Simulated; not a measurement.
# KNbF₆ seen along its three axes

KNbF₆ in the tetragonal space group P4₂/mcm; a = 5.268 Å and c = 9.651 Å. This is the relaxed structure, by r²SCAN.

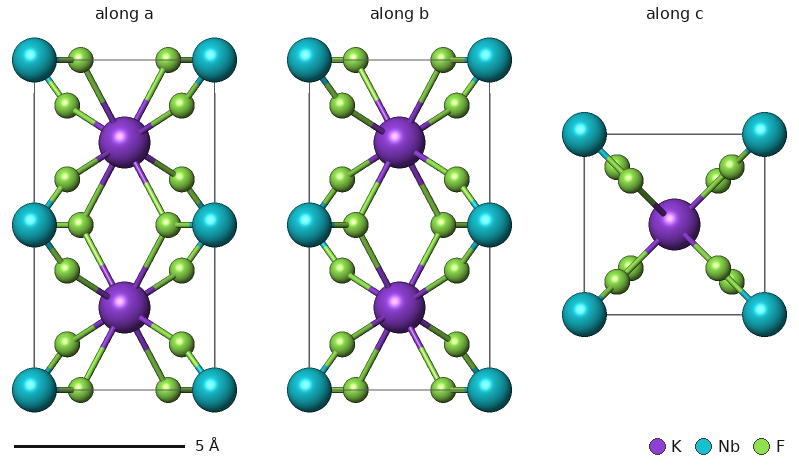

Down c the outline of the cell is a square, 5.27 Å on a side. The other two views show the cell's height c = 9.65 Å.

Atoms that lie behind one another merge in such a view: the 28 balls drawn show at 22 places down a, 22 places down b and 13 places down c.

Whether KNbF₆ takes this structure at room conditions isn't tested here.

Run time: 91 s on 1 thread of Arm Neoverse V2, shared host (cell relaxation, r2SCAN, KNbF6, 16 atoms, k-mesh 5×5×3, cutoff 500 eV).
